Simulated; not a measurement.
# MoSe₂: electron bands

A single layer of MoSe₂ with a hexagonal cell, 3.4 Å from its lowest to its highest nuclei, a = 3.288 Å in the plane. The bands below were computed with PBE and spin–orbit coupling (a plane-wave cutoff of 420 eV and 12 × 12 × 1 k-points). Dots are the computed points. Zero is the top of the valence band.

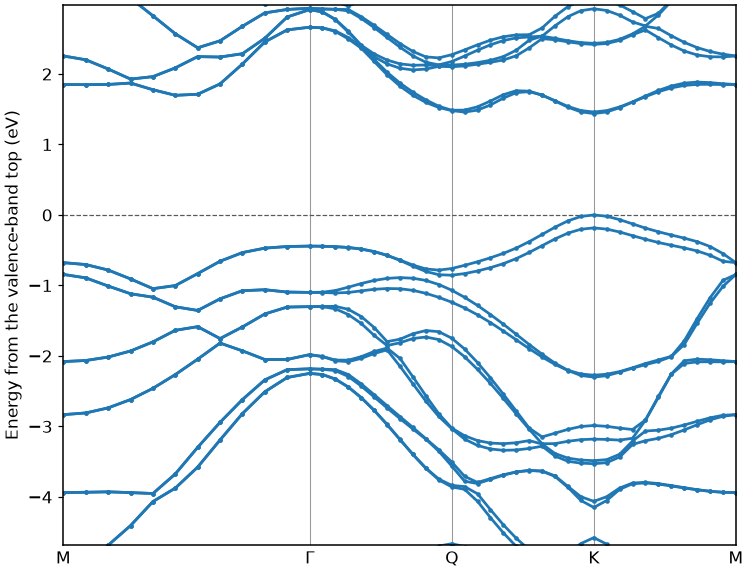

Both band edges lie at K on this path. The gap is 1.44 eV and direct on this path, to within 0.01 eV. Gaps from PBE tend to fall short of measured ones, often by a third or more.

```
point  highest filled (eV)  lowest empty (eV)  difference (eV)
    M                −0.68               1.85             2.53
    Γ                −0.44               2.66             3.10
    Q                −0.76               1.48             2.24
    K                 0.00               1.44             1.44
```

Cost of the run (SCF and bands, PBE, spin-orbit, MoSe2, 3 atoms, k-mesh 12×12×1, cutoff 420 eV): 1.7 min of wall time on 4 threads of Intel Xeon at 2.50GHz (Skylake/Cascade Lake), shared host.
